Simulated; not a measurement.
# Band structure of NiO by spin

NiO in the cubic space group Fm3̄m, a = 4.172 Å. A PBE+U calculation by the program (a plane-wave cutoff of 420 eV and 12 × 12 × 12 k-points). The cell of 2 atoms carries a moment of 2.00 μB. Zero is the Fermi level, the same for both spins.

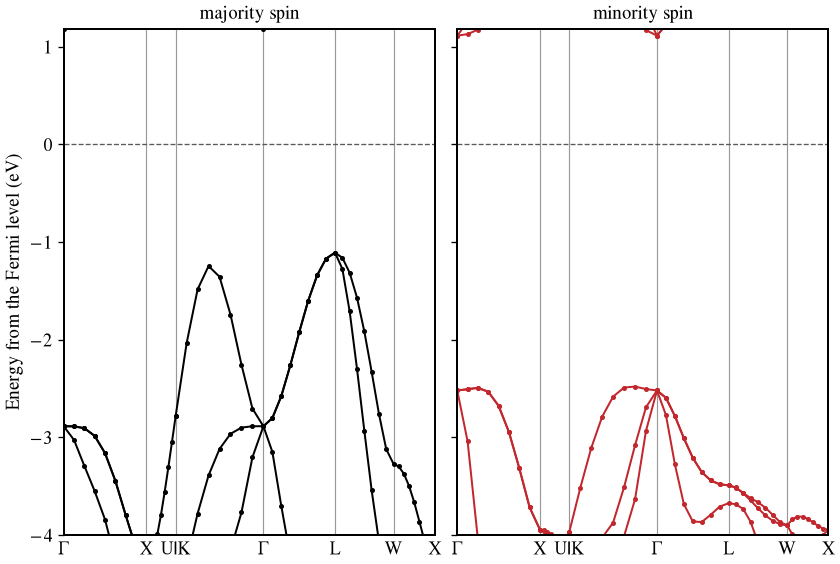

The majority spin has a gap of 2.29 eV at the Fermi level on these lines, from −1.11 to 1.18 eV. The minority spin has a gap of 3.59 eV at the Fermi level on these lines, from −2.48 to 1.11 eV. The bands are those of this one magnetic state; whether another order of the moments lies lower isn't tested here.

Measured cost of the runs behind these results (PBE+U, spin-polarised, NiO, 2 atoms, k-mesh 12×12×12, cutoff 420 eV), all on 4 threads of AMD EPYC 7R43 (Zen 3), shared host:

| run | dense mesh | wall time |
| --- | --- | --- |
| SCF | – | 3.3 s |
| SCF, dense-mesh levels and bands, from a saved state | 24×24×24 | 5.6 s |
